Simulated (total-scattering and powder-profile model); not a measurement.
# Distances between atoms in Cu₃SbS₄: the function G(r)

Cu₃SbS₄ (space group I4̄2m, No. 121), with a = 5.391 Å and c = 10.763 Å. The reduced pair distribution function G(r) below was computed from this structure for X-rays, with data up to Q = 22 Å⁻¹.

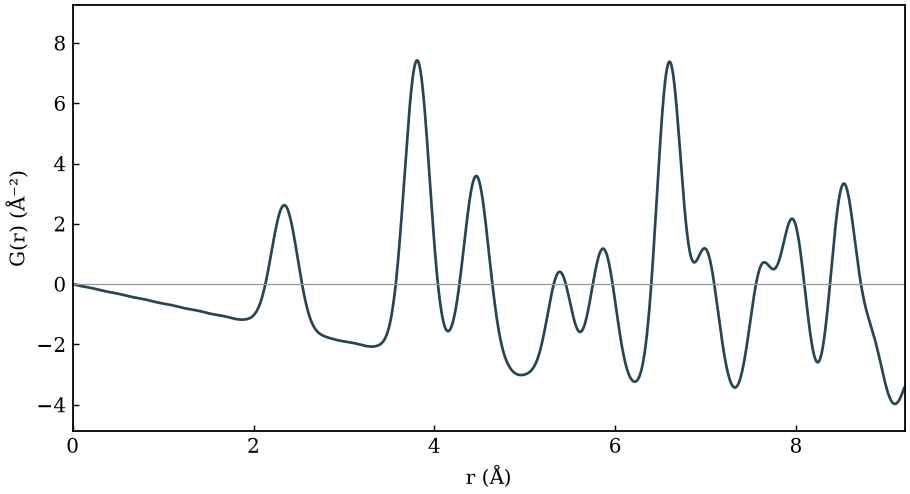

The first peak, at 2.34 Å, comes from Cu–S pairs: in the structure Cu has on average four S neighbours at 2.32 Å. Sb–S pairs at 2.38 Å lie under the same peak or beside it. Next come S–S pairs at 3.75 to 3.90 Å, Cu–Cu pairs at 3.81 Å and Cu–Sb pairs at 3.81 Å. With X-rays a pair counts by the product of its electrons: Sb–Sb weighs 10 times as much as S–S. Below the first distance there are no pairs, so G(r) falls along −4πρ₀r, here with ρ₀ = 0.051 atoms/Å³.

| pair | distance (Å) | neighbours per first atom |
| --- | --- | --- |
| Cu–S | 2.32 | 4 |
| Sb–S | 2.38 | 4 |
| S–S | 3.75 to 3.90 | 12 |
| Cu–Cu | 3.81 | 8 |
| Cu–Sb | 3.81 | 4 |
| Sb–S | 4.41 to 4.47 | 12 |
| Cu–S | 4.43 to 4.50 | 12 |
